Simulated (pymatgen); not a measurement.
# Simulated neutron powder pattern of NdN

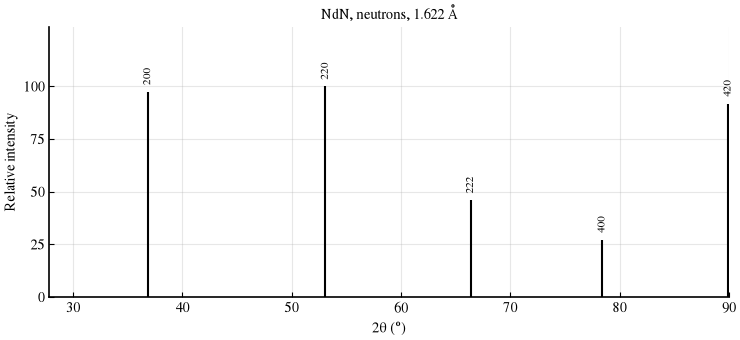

NdN in the cubic space group Fm3̄m, a = 5.132 Å. What is shown is a simulation from the crystal structure: neutrons of 1.622 Å, from 0° to 90°, kinematic theory, B factors of 0.3 to 0.5 Å². Lines under 2 % of the strongest are left out.

The strongest line is (220) at 2θ = 53.10°, which by Bragg's law belongs to a spacing of 1.814 Å. The next strongest, (200) at 36.85°, reaches 97 % of it. Five lines reach a fifth of the strongest: (200), (220), (222), (400) and (420). In a cubic cell a = d√(h² + k² + l²); (420) at 89.94° has d = 1.1476 Å and so gives a = 1.1476 × √20 = 5.132 Å. The first line, (200) at 36.85°, comes from the widest-spaced planes that reflect noticeably, 2.566 Å apart.

| 2θ (°) | d (Å) | hkl | planes | relative intensity |
| --- | --- | --- | --- | --- |
| 36.85 | 2.566 | 200 | 6 | 97 |
| 53.10 | 1.814 | 220 | 12 | 100 |
| 66.38 | 1.482 | 222 | 8 | 46 |
| 78.41 | 1.283 | 400 | 6 | 27 |
| 89.94 | 1.148 | 420 | 24 | 92 |

Run time: 1.8 s on 1 thread of Arm Neoverse V1, shared host (pymatgen, neutron powder pattern, NdN).
